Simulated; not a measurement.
## Field-gradient calculation of Sr₄LiMn₂Cu₃S₄O₄ (part 1 of 2)

Sr₄LiMn₂Cu₃S₄O₄ (C222, 18 atoms in the cell), computed with DFT, PBE, plane-wave PAW, default files, scalar-relativistic, spin-polarised.

The structure derives from a Materials Project entry. Figures and captions count atoms from 1; the log counts them from 0 in places.

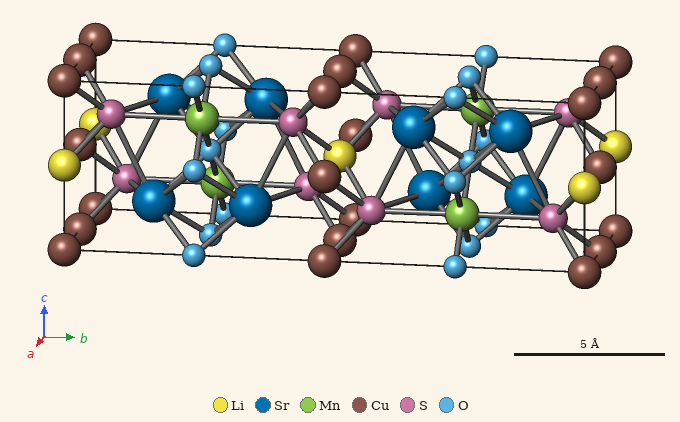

**Figure 1.** The input geometry (ball-and-stick view of the cell 2 times as large as that of the calculation, set on its symmetry axes, seen slightly off an axis).

## The input
```yaml
crystal:
  lattice:
    - [2.9136723926, -8.846591505, 0.0]
    - [2.9136723926, 8.846591505, 0.0]
    - [0.0, 0.0, 5.8275045887]
  atoms:
    - { symbol: Li, position: [0.0, 0.0, 0.5] }
    - { symbol: Sr, position: [0.09511, 0.408871, 0.751969] }
    - { symbol: Sr, position: [0.591129, 0.90489, 0.248031] }
    - { symbol: Sr, position: [0.408871, 0.09511, 0.248031] }
    - { symbol: Sr, position: [0.90489, 0.591129, 0.751969] }
    - { symbol: Mn, position: [0.0, 0.5, 0.250558], spin: 5.0 }
    - { symbol: Mn, position: [0.5, 0.0, 0.749442], spin: 5.0 }
    - { symbol: Cu, position: [0.5, 0.5, 0.0] }
    - { symbol: Cu, position: [0.5, 0.5, 0.5] }
    - { symbol: Cu, position: [0.0, 0.0, 0.0] }
    - { symbol: S, position: [0.326923, 0.176128, 0.751243] }
    - { symbol: S, position: [0.823872, 0.673077, 0.248757] }
    - { symbol: S, position: [0.176128, 0.326923, 0.248757] }
    - { symbol: S, position: [0.673077, 0.823872, 0.751243] }
    - { symbol: O, position: [0.751212, 0.248788, 0.0] }
    - { symbol: O, position: [0.249922, 0.750078, 0.5] }
    - { symbol: O, position: [0.248788, 0.751212, 0.0] }
    - { symbol: O, position: [0.750078, 0.249922, 0.5] }
magnetization:
  spin_polarized: true
kpoints:
  mp_grid: { grid: [5, 5, 4] }
scf:
  occupations: { method: fermi_dirac, width: 0.02 }
hamiltonian:
  xc: pbe
  pseudopotentials: { kind: paw }
output:
  forces: true
  stress: true
  populations: true
  efg:
    quadrupole_moments_barn:
      Li: -0.0401
      Sr: 0.305
      Mn: 0.33
      Cu: -0.22
      S: -0.0694
      O: -0.02558
    contact_densities: true
```

Machine: 2 threads of Arm Neoverse V1, 24 GiB of memory available, shared host.

Launched with:
```bash
dft run input.yaml --threads 2 --pin off --max-ram 5120MiB --backend cpu --events-out ev --progress --plain --runs-dir out
```

## The program's output
```
Sr: output.efg is read without spin–orbit coupling, which moves field gradients at and beside such atoms by some per cent and up to a factor of two; PAW files take it under magnetization.noncollinear and magnetization.spin_orbit
Engine: dft, aarch64-unknown-linux-gnu
Pseudopotentials: kind: paw
Pseudopotential: Li, paw, valence charge 3, recommended cutoff 420 eV (normal), Li.paw
Pseudopotential: Sr, paw, valence charge 10, recommended cutoff 420 eV (normal), Sr.paw
Pseudopotential: Mn, paw, valence charge 15, recommended cutoff 420 eV (normal), Mn.paw
Pseudopotential: Cu, paw, valence charge 19, recommended cutoff 420 eV (normal), Cu.paw
Pseudopotential: S, paw, valence charge 6, recommended cutoff 420 eV (normal), S.paw
Pseudopotential: O, paw, valence charge 6, recommended cutoff 420 eV (normal), O.paw
Functional definition: PBE
  parameter kappa = 0.804
  parameter beta = 0.06672455060314922
  exchange = pbe_x(kappa = kappa, mu = beta*pi^2/3)
  correlation = pbe_c(beta = beta)
Crystal: 18 atoms, lattice volume = 300.420 Å³
Basis set: ecut = 420 eV, 5871 PW (Γ), exchange–correlation on 128×128×80 points (8 copies of the dense FFT grid, shifted against one another)
Bands: 113, of which v1, the nominal top of the filled ones, is band 89 counted from 1 (88 counted from 0)
Symmetry: 4 space group operations
Space group: C222 (ITA 21), of the structure as read, at distance tolerance 6.7e-5 Å
Magnetic group: BNS 21.38 (UNI 136), of the structure as read, at distance tolerance 6.7e-5 Å
k-points: 27 of 100 (time reversal used)
Non-local potential: Li, projectors of the file, l = 0: 3, l = 1: 2, l = 2: 1
Non-local potential: Sr, projectors of the file, l = 0: 3, l = 1: 2, l = 2: 2
Non-local potential: Mn, projectors of the file, l = 0: 3, l = 1: 2, l = 2: 3, l = 3: 1
Non-local potential: Cu, projectors of the file, l = 0: 3, l = 1: 2, l = 2: 3, l = 3: 1
Non-local potential: S, projectors of the file, l = 0: 2, l = 1: 2, l = 2: 2
Non-local potential: O, projectors of the file, l = 0: 2, l = 1: 2, l = 2: 1
PAW form: soft (Blöchl's): semilocal exchange-correlation on the pseudo side does not see the compensation charge
PAW one-centre angular grid: Li, 110 points (default); XC on 64 Gauss nodes
PAW one-centre angular grid: Sr, 110 points (default); XC on 64 Gauss nodes
PAW one-centre angular grid: Mn, 590 points (default); XC on 64 Gauss nodes
PAW one-centre angular grid: Cu, 590 points (default); XC on 64 Gauss nodes
PAW one-centre angular grid: S, 110 points (default); XC on 64 Gauss nodes
PAW one-centre angular grid: O, 110 points (default); XC on 64 Gauss nodes
Initial density: superposition of atomic densities (chi_scale 0.1, normalization cell, long waves kept (reshape's long-wave potential 0.29 eV rms))
Starting moments: Σ|m| = 10 μB on 2 of 18 sites
Initial wavefunctions: pseudopotential atomic-orbital guess
Functional: x = pbe(κ = 0.804, μ = 0.2195149727645171), c = pbe(β = 0.06672455060314922)
SCF iter   1: F=—  HF=-47956.263824 eV  |F-HF|=—  |Δ(HF+E_count)|=         —  Δρ=7.78e-2 (↑6.48e-2 ↓7.78e-2)  dr2=5.46e1  dr2_m=4.56e-1  M=8.960 μB ∫|m|=9.070 μB  β_m=0.30  ethr=3.10e-3  ⟨swp⟩=8.7  Hψ=29094  notcnv=0  defer=18
Mixer restart at iter 1: flushing history
preconditioner: auto → Kerker (q_TF=auto, 2.500 Å⁻¹)  [metal: Δε(μ)=0.006 eV  Ē_g=10.299 eV  σ=0.020 eV  W_gap=0.07  n_scr=80 (ndim 8)  ℏωp=24.2 eV  f_vac=0.000  D(μ)=7.40/eV (n_scr^D=42)]
spin=Collinear: Kerker preconditioning applied to the charge; magnetization (m = ρ↑ − ρ↓) channel mixes plain (no charge-response kernel on spin).
SCF iter   2: F=—  HF=-47952.422618 eV  |F-HF|=—  |Δ(HF+E_count)|=    3.84e0  Δρ=3.05e-2 (↑2.48e-2 ↓3.05e-2)  dr2=5.96e0  dr2_m=2.46e-1  M=8.994 μB ∫|m|=9.121 μB  β_m=0.29  ethr=3.10e-3  ⟨swp⟩=3.0  Hψ=13961  notcnv=0  defer=798
SCF iter   3: F=—  HF=-47951.061940 eV  |F-HF|=—  |Δ(HF+E_count)|=    1.36e0  Δρ=1.73e-2 (↑1.25e-2 ↓1.73e-2)  dr2=3.17e0  dr2_m=1.71e-1  M=9.004 μB ∫|m|=9.136 μB  β_m=0.37  ethr=3.10e-3  ⟨swp⟩=2.1  Hψ=11751  notcnv=0  defer=790
SCF iter   4: F=—  HF=-47950.680452 eV  |F-HF|=—  |Δ(HF+E_count)|=   3.81e-1  Δρ=1.17e-2 (↑7.81e-3 ↓1.17e-2)  dr2=1.45e0  dr2_m=6.41e-2  M=9.009 μB ∫|m|=9.142 μB  β_m=0.49  ethr=1.78e-3  ⟨swp⟩=2.2  Hψ=7146  notcnv=0  defer=801
SCF iter   5: F=—  HF=-47950.452354 eV  |F-HF|=—  |Δ(HF+E_count)|=   2.28e-1  Δρ=3.38e-3 (↑3.38e-3 ↓3.32e-3)  dr2=1.60e-1  dr2_m=6.28e-3  M=9.028 μB ∫|m|=9.167 μB  β_m=0.69  ethr=8.15e-4  ⟨swp⟩=3.0  Hψ=10824  notcnv=0  defer=804
SCF iter   6: F=—  HF=-47950.442682 eV  |F-HF|=—  |Δ(HF+E_count)|=   9.67e-3  Δρ=2.87e-3 (↑2.87e-3 ↓2.08e-3)  dr2=4.04e-2  dr2_m=4.49e-3  M=9.117 μB ∫|m|=9.230 μB  β_m=0.59  ethr=9.00e-5  ⟨swp⟩=3.1  Hψ=10839  notcnv=0  defer=802
SCF iter   7: F=—  HF=-47950.436003 eV  |F-HF|=—  |Δ(HF+E_count)|=   6.68e-3  Δρ=1.04e-3 (↑1.02e-3 ↓1.04e-3)  dr2=1.20e-2  dr2_m=7.69e-5  M=9.068 μB ∫|m|=9.192 μB  β_m=0.59  ethr=2.27e-5  ⟨swp⟩=2.1  Hψ=11297  notcnv=0  defer=802
SCF iter   8: F=—  HF=-47950.435547 eV  |F-HF|=—  |Δ(HF+E_count)|=   4.55e-4  Δρ=7.92e-4 (↑7.77e-4 ↓7.92e-4)  dr2=5.24e-3  dr2_m=1.95e-4  M=9.051 μB ∫|m|=9.175 μB  β_m=0.52  ethr=6.75e-6  ⟨swp⟩=2.0  Hψ=11200  notcnv=0  defer=802
SCF iter   9: F=—  HF=-47950.435080 eV  |F-HF|=—  |Δ(HF+E_count)|=   4.67e-4  Δρ=3.50e-4 (↑3.14e-4 ↓3.50e-4)  dr2=1.07e-3  dr2_m=8.12e-5  M=9.051 μB ∫|m|=9.172 μB  β_m=0.76  ethr=2.94e-6  ⟨swp⟩=2.1  Hψ=7908  notcnv=0  defer=801
SCF iter  10: F=—  HF=-47950.435314 eV  |F-HF|=—  |Δ(HF+E_count)|=   2.34e-4  Δρ=2.66e-4 (↑2.66e-4 ↓1.71e-4)  dr2=1.86e-4  dr2_m=9.40e-5  M=9.036 μB ∫|m|=9.156 μB  β_m=0.88  ethr=6.00e-7  ⟨swp⟩=2.0  Hψ=9593  notcnv=0  defer=801
SCF iter  11: F=—  HF=-47950.435307 eV  |F-HF|=—  |Δ(HF+E_count)|=   7.28e-6  Δρ=1.22e-4 (↑1.22e-4 ↓8.35e-5)  dr2=5.11e-5  dr2_m=1.53e-5  M=9.032 μB ∫|m|=9.151 μB  β_m=0.94  ethr=1.05e-7  ⟨swp⟩=2.1  Hψ=9180  notcnv=0  defer=801
SCF iter  12: F=—  HF=-47950.435328 eV  |F-HF|=—  |Δ(HF+E_count)|=   2.17e-5  Δρ=1.10e-4 (↑1.08e-4 ↓1.10e-4)  dr2=9.16e-5  dr2_m=5.92e-7  M=9.031 μB ∫|m|=9.150 μB  β_m=0.94  ethr=2.87e-8  ⟨swp⟩=2.0  Hψ=10920  notcnv=0  defer=801
SCF iter  13: F=—  HF=-47950.435310 eV  |F-HF|=—  |Δ(HF+E_count)|=   1.85e-5  Δρ=4.28e-5 (↑4.12e-5 ↓4.28e-5)  dr2=1.42e-5  dr2_m=6.68e-9  M=9.031 μB ∫|m|=9.150 μB  β_m=0.76  ethr=2.87e-8  ⟨swp⟩=2.0  Hψ=10858  notcnv=0  defer=801
SCF iter  14: F=—  HF=-47950.435308 eV  |F-HF|=—  |Δ(HF+E_count)|=   1.93e-6  Δρ=2.69e-5 (↑2.52e-5 ↓2.69e-5)  dr2=5.47e-6  dr2_m=8.20e-8  M=9.031 μB ∫|m|=9.150 μB  β_m=0.64  ethr=7.96e-9  ⟨swp⟩=2.0  Hψ=10804  notcnv=0  defer=801
SCF iter  15: F=—  HF=-47950.435307 eV  |F-HF|=—  |Δ(HF+E_count)|=   8.85e-7  Δρ=5.60e-6 (↑5.56e-6 ↓5.60e-6)  dr2=5.47e-7  dr2_m=5.14e-10  M=9.031 μB ∫|m|=9.150 μB  β_m=0.82  ethr=3.07e-9  ⟨swp⟩=2.0  Hψ=10520  notcnv=0  defer=801
SCF iter  16: F=—  HF=-47950.435307 eV  |F-HF|=—  |Δ(HF+E_count)|=   4.72e-8  Δρ=3.82e-6 (↑3.27e-6 ↓3.82e-6)  dr2=1.76e-7  dr2_m=7.05e-9  M=9.031 μB ∫|m|=9.150 μB  β_m=0.91  ethr=3.07e-10  ⟨swp⟩=2.0  Hψ=8392  notcnv=0  defer=801
SCF iter  17: F=—  HF=-47950.435307 eV  |F-HF|=—  |Δ(HF+E_count)|=   9.66e-9  Δρ=4.36e-6 (↑4.00e-6 ↓4.36e-6)  dr2=2.05e-7  dr2_m=1.58e-9  M=9.031 μB ∫|m|=9.150 μB  β_m=0.74  ethr=5.62e-11  ⟨swp⟩=13.4  Hψ=30862  notcnv=0
SCF iter  18: F=—  HF=-47950.435307 eV  |F-HF|=—  |Δ(HF+E_count)|=   2.28e-8  Δρ=3.15e-6 (↑3.15e-6 ↓2.80e-6)  dr2=1.13e-7  dr2_m=2.07e-9  M=9.031 μB ∫|m|=9.150 μB  β_m=0.58  ethr=9.86e-11  ⟨swp⟩=2.0  Hψ=7861  notcnv=0
SCF iter  19: F=-47950.435307 eV  HF=-47950.435307 eV  |F-HF|=2.07e-8  |Δ(HF+E_count)|=   1.86e-8  Δρ=9.41e-7 (↑9.10e-7 ↓9.41e-7)  dr2=2.14e-8  dr2_m=3.97e-11  M=9.031 μB ∫|m|=9.150 μB  ethr=5.62e-11  ⟨swp⟩=3.0  Hψ=15706  notcnv=0
SCF 1 converged in 19 iterations: F = -47950.435307 eV  dr2 = 2.14e-8
  greatest PAW one-centre occupation: 1.003 electrons in one spin orbital (limit 2), on the Mn atom at site 6 (counted from 0), in its partial waves of l = 1
```

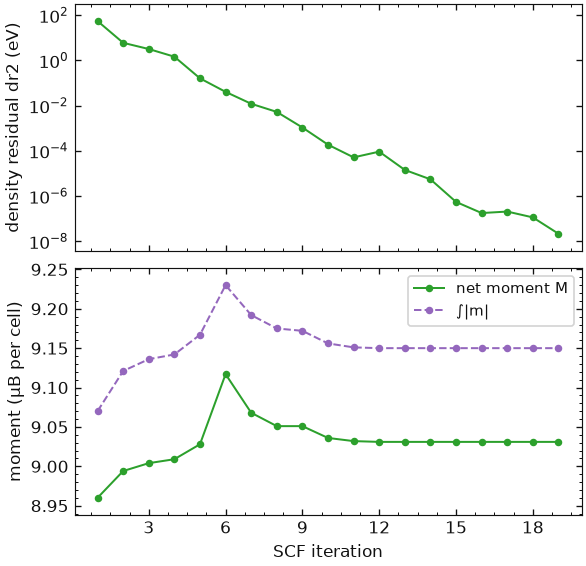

**Figure 2.** Convergence of the self-consistent field: density residual dr2 and magnetic moment against the SCF iteration. The residual falls almost steadily, with no more than small rises. The net moment starts and ends at 9.0 μB per cell.

```
SCF converged after 19 iterations
Magnetization: 9.0313 μB (93.5157 up, 84.4843 down)
Absolute magnetization: 9.1537 μB (∫|ρ↑−ρ↓|, with the PAW one-centre terms)
Spin contamination: 0.1203 ħ² per cell (⟨S²⟩ above its minimum at these occupations)
Per-site moments (μB) at R_I (Å): [(0.0026990859415087294, 1.0164265195230124), (0.0007562898324590465, 1.0827483231961974), (0.0007562898324590966, 1.0827483231961974), (0.0007562898324590089, 1.0827483231961974), (0.0007562898324591619, 1.0827483231961974), (3.6123337729649196, 0.8489283575782927), (3.612333772964918, 0.8489283575782927), (0.013706218539362876, 1.0085264736830284), (0.010986700488330418, 1.012081168259565), (0.010733694085842954, 1.012887074931625), (0.023887917956963725, 1.0085264736830286), (0.02388791795696305, 1.0085264736830284), (0.023887917956963524, 1.0085264736830286), (0.023887917956963486, 1.0085264736830284), (0.08160017814739075, 0.8508711225412323), (0.08333182094085805, 0.8489283575782927), (0.08160017814739073, 0.8508711225412323), (0.08333182094085788, 0.8489283575782927)]
Free energy (F): -47950.435307 eV
Harris-Foulkes:  -47950.435307 eV  (|F-HF|=2.07e-8)
Internal energy: -47950.425331 eV  (E = F + TS)
E sigma→0 (E₀):  -47950.430319 eV
Entropy (-TS):   -0.009975 eV (-0.554 meV/atom)
Fermi energy:    11.405452 eV
--- Per-component energies (eV) ---
  E_band       = -2314.432907
  E_kinetic    = 3633.136312
  E_local      = -26956.853171  (includes V_loc(G=0)·N_el)
  E_nonlocal   = 2781.048036
  E_hartree    = 11302.605878
  E_xc         = -1881.143659
  E_vxc        = -2022.866967  (∫ρ·V_xc dr)
  E_paw        = -21457.983675  (= ΣΔE_a)
  E_vpaw       = -2354.114508  (= ΣTr[D̂ρ^β])
  E_aug_tail   = 0.010562  (compensation charges beyond the density's cutoff)
  E_ewald      = -15371.245615
  E_smearing   = -0.009975  (= −TS)
  E_closure    = -0.000000  (closes the sum)
  Σ components = -47950.435307   (vs F -47950.435307, Δ=0.00e0)
--- Forces (eV/Å), atoms counted from 1 ---
  atom   1  Li    -0.00000000     0.00000000     0.00000000
  atom   2  Sr     0.01588081    -0.05973777     0.01408667
  atom   3  Sr    -0.01588081    -0.05973777    -0.01408667
  atom   4  Sr     0.01588081     0.05973777    -0.01408667
  atom   5  Sr    -0.01588081     0.05973777     0.01408667
  atom   6  Mn     0.00000000     0.00000000     0.02634110
  atom   7  Mn     0.00000000    -0.00000000    -0.02634110
  atom   8  Cu    -0.00000000     0.00000000     0.00000000
  atom   9  Cu     0.00000000    -0.00000000     0.00000000
  atom  10  Cu     0.00000000    -0.00000000     0.00000000
  atom  11  S     -0.00484626    -0.04632370    -0.00090483
  atom  12  S      0.00484626    -0.04632370     0.00090483
  atom  13  S     -0.00484626     0.04632370     0.00090483
  atom  14  S      0.00484626     0.04632370    -0.00090483
  atom  15  O     -0.00000000     0.05255691     0.00000000
  atom  16  O     -0.00000000    -0.00480975     0.00000000
  atom  17  O      0.00000000    -0.05255691     0.00000000
  atom  18  O     -0.00000000     0.00480975     0.00000000
  max |Σ_I F_I| component: 3.14e-18 eV/Å
--- Stress (GPa, compression-positive) ---
       -3.444009       0.000000       0.000000
        0.000000       0.032153      -0.000000
        0.000000      -0.000000      -3.438928
  P = ⅓ Tr σ = -2.2836 GPa (-22.836 kbar)
```

Timing: the run behind this (18 atoms in its input) needed 5.3 min of wall time on 2 threads of Arm Neoverse V1. The machine was shared, and the program was a development build.
